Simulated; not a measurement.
Sn10H14O (charge −1): single-point calculation

System: Sn10H14O (Sn10H16 off sphere), charge −1, multiplicity 2.
Method: UKS PBE0-D4/def2-TZVP.

The geometry comes from this level: PBE-D4/def2-SVP.

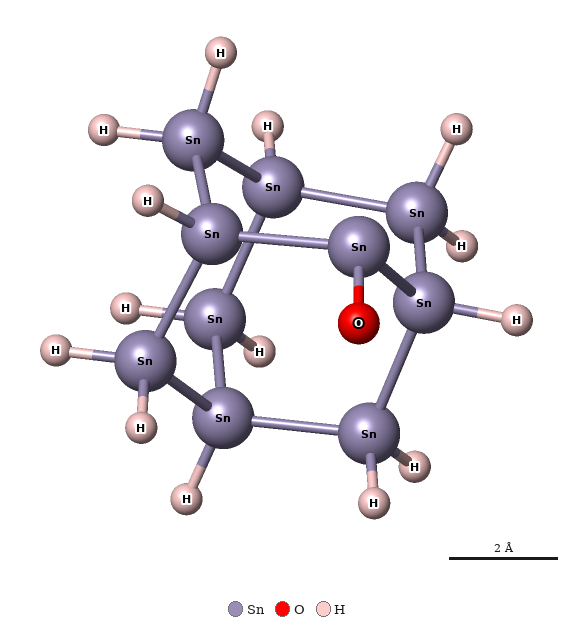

**Figure 1.** The structure as given in the input (ball-and-stick view, seen at a tilt). Sticks mark near contacts.

**Summary**

| quantity | value |
| --- | --- |
| outcome | converged |
| total energy | −60598.4547 eV |
| mean-field energy | −60597.0804 eV |
| dispersion energy | −1.3743 eV |
| ⟨S²⟩ | 0.768 |
| SCF solution under orbital rotations | stable |
| HOMO (either spin) | −2.68 eV |
| LUMO (either spin) | −0.47 eV |
| hardware | 2 CPU threads and a GPU, shared host |
| wall time | 11 s (CPU time 13 s) |
| peak memory | 1.1 GiB |

**Input file**
```yaml
crystal:
  periodic: [false, false, false]
  atoms:
    - {symbol: Sn, position_ang: [-0.009271, -3.077886, -0.005499]}
    - {symbol: Sn, position_ang: [0.108801, 0.232873, -3.147553]}
    - {symbol: Sn, position_ang: [-3.146220, 0.238646, 0.145881]}
    - {symbol: Sn, position_ang: [-0.018196, 0.104053, 3.237464]}
    - {symbol: Sn, position_ang: [0.143051, 3.947635, 0.136308]}
    - {symbol: Sn, position_ang: [3.237569, 0.101530, -0.057073]}
    - {symbol: Sn, position_ang: [-1.610339, -1.376359, -1.588580]}
    - {symbol: Sn, position_ang: [1.658741, -1.508372, 1.639887]}
    - {symbol: Sn, position_ang: [1.626780, 1.968985, -1.476882]}
    - {symbol: Sn, position_ang: [-1.454336, 1.972780, 1.642574]}
    - {symbol: O, position_ang: [-1.051043, 4.900118, -1.043620]}
    - {symbol: H, position_ang: [0.941290, -4.150113, -1.005593]}
    - {symbol: H, position_ang: [-0.998483, -4.147639, 0.959145]}
    - {symbol: H, position_ang: [1.063790, -0.828592, -4.164696]}
    - {symbol: H, position_ang: [-0.892962, 1.116005, -4.273591]}
    - {symbol: H, position_ang: [-4.155002, -0.819179, 1.113739]}
    - {symbol: H, position_ang: [-4.280865, 1.123271, -0.844783]}
    - {symbol: H, position_ang: [-1.027738, -0.958930, 4.195728]}
    - {symbol: H, position_ang: [1.003489, 0.887819, 4.423530]}
    - {symbol: H, position_ang: [4.184778, -0.962891, -1.075491]}
    - {symbol: H, position_ang: [4.434605, 0.886593, 0.950719]}
    - {symbol: H, position_ang: [-2.629457, -2.389704, -2.593829]}
    - {symbol: H, position_ang: [2.647113, -2.575679, 2.617520]}
    - {symbol: H, position_ang: [2.795495, 2.654080, -2.609388]}
    - {symbol: H, position_ang: [-2.571590, 2.660957, 2.824095]}
basis:
  gaussian: {orbitals: def2-TZVP, fitting: {mean_field: def2-universal-jkfit}, initial_orbitals: start.molden}
total_charge: -1
magnetization: {spin_polarized: true, initial_magnetization: 1}
hamiltonian: {xc: pbe0, dispersion: d4}
scf: {omitted_lower_state_checks: [starts]}
output: {orbitals: {seedname: orbitals}}
```

Run as:
```bash
dft run in.yaml --threads 2 --pin off --events-out ev --progress --plain --max-ram 32768MiB --backend cuda --devices 0, --max-vram 18GiB
```

**The program's output**
```
Functional definition: PBE0
  name "PBE0"
  cite "Adamo & Barone, J. Chem. Phys. 110, 6158 (1999) doi:10.1063/1.478522"
  cite "Perdew, Burke & Ernzerhof, Phys. Rev. Lett. 77, 3865 (1996) doi:10.1103/PhysRevLett.77.3865"
  parent pbe
  parameter a = 0.25
  parameter kappa = 0.804
  parameter beta = 0.06672455060314922
  exchange = (1 - a)*pbe_x(kappa = kappa, mu = beta*pi^2/3) + a*exact_x
  correlation = pbe_c(beta = beta)
these checks for a lower state are left out or cut short: starts
2509 factors; integrals over basis functions are off by at most 8.8e-1 eV
mean field evaluation 1: about -60594.2971 eV, gradient 6.8e1 eV
mean field evaluation 2: about -60596.9027 eV, gradient 3.7e0 eV
mean field evaluation 4: about -60597.0787 eV, gradient 2.6e-1 eV
mean field evaluation 8: about -60597.0803 eV, gradient 1.5e-5 eV
mean field -60597.08033519 eV, -2226.9016281419 hartree, gradient 1.5e-5 eV, S^2 0.768100; 0 other end points of the search recorded, 0 dependent functions left out
reference -60597.08042546 eV, -2226.9016314594 hartree; 122, 121 occupied and 493, 494 virtual orbitals, 2509 factors
Total energy: -60598.45473233 eV, -2226.9521363051 hartree
Checks for a lower state left out: starts
```

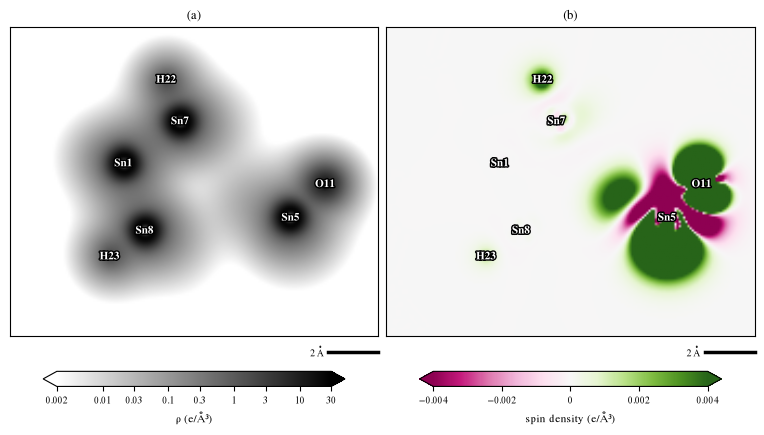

**Figure 2.** (a) total electron density; (b) spin density on the plane of atoms Sn1, Sn8 and H23. The section cuts through Sn, O and H sites. Sn–Sn (2.82 Å): ρ is about 0.38 e/Å³ halfway. Sn–H (1.75 Å): ρ is about 1 e/Å³ halfway, with its minimum of 0.69 e/Å³ about 1.1 Å from Sn. The unpaired spin (1 electron) lies mostly on O11 (about 0.5), Sn5 (about 0.2), Sn10 (about 0.1) and Sn9 (about 0.1), in electrons by Hirshfeld's partition.

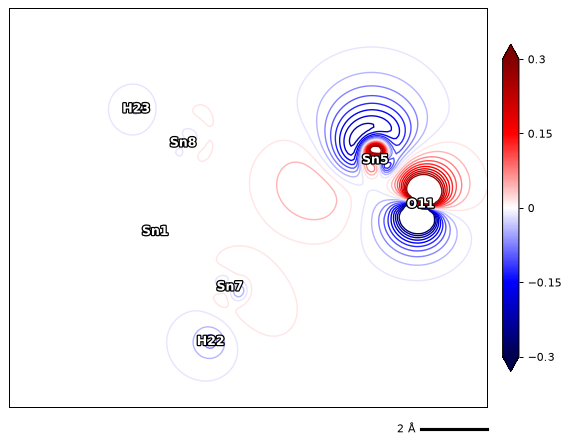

**Figure 3.** One frontier orbital on the plane of atoms Sn7, Sn1 and Sn8 (values in Å⁻³ᐟ²; the overall sign is arbitrary). The LUMO (β), at −0.47 eV. It lies mainly on O11 (35 %), Sn5 (25 %), Sn9 (10 %) and Sn10 (10 %).

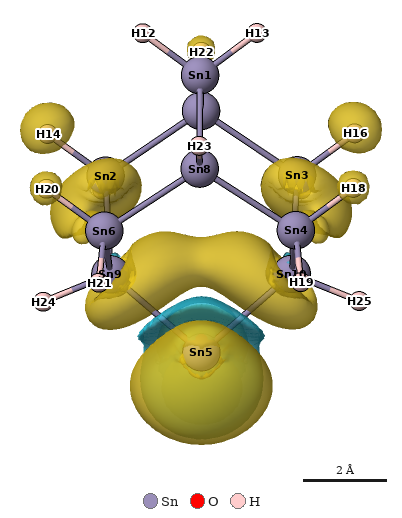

**Figure 4.** Isosurfaces of the spin density at +0.003 (yellow) and −0.003 e/Å³ (cyan), seen from the side. The unpaired spin (1 electron) lies mostly on O11 (about 0.5), Sn5 (about 0.2), Sn10 (about 0.1) and Sn9 (about 0.1), in electrons by Hirshfeld's partition.

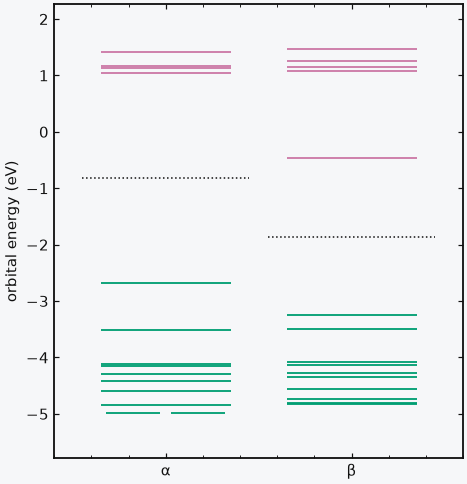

**Figure 5.** Orbital energies near the frontier for α and β spins; the dotted line parts filled from empty levels, and levels within 0.02 eV of each other stand side by side. α: highest filled −2.68 eV, lowest empty 1.05 eV, 3.73 eV apart; β: highest filled −3.25 eV, lowest empty −0.47 eV, 2.78 eV apart.

Hardware used: one NVIDIA H100 GPU, with 2 threads of AMD EPYC 7R13. The machine and GPU were shared, and the program was a development build.
